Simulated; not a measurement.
# From density of states to photoemission: 1T-ZrS₂ monolayer stretched by 2 %

1T-ZrS₂ monolayer stretched by 2 %, a = 3.703 Å in the plane. Computed with PBEsol (a plane-wave cutoff of 420 eV and 12 × 12 × 1 k-points). Each shell's density of states is weighted with its atomic cross section and broadened (Gaussian of 0.2 eV, Lorentzian of 0.2 eV growing by 0.05 eV per eV of depth). Atoms further below the surface count less.

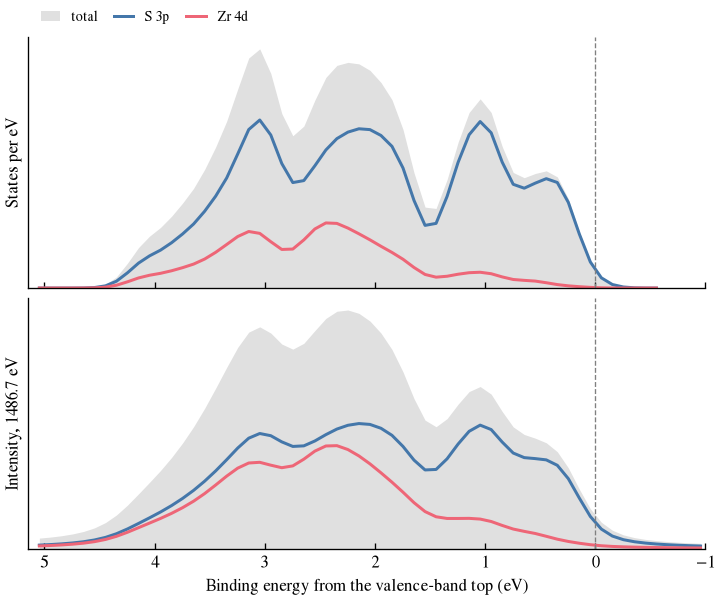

Of the filled states in the plot 75 % are S 3p, but they give 59 % of the intensity that these states yield at 1486.7 eV, since their cross section per electron is small. In the plot the spectrum peaks at 1.0 eV (S 3p, 76 %), 2.2 eV (S 3p, 52 %) and 3.0 eV (S 3p, 52 %). Other strong lines lie outside the plot: S 3s at 11.2 eV and Zr 4p at 26.7 eV.

Measured spectra hold satellites and a background too, and their peaks are shifted by self-energy effects.

The run (SCF, states at listed k-points and DOS, PBEsol, ZrS2, 3 atoms, k-mesh 12×12×1, cutoff 420 eV) took 18 s on 4 threads of AMD EPYC (Zen 3), shared host.
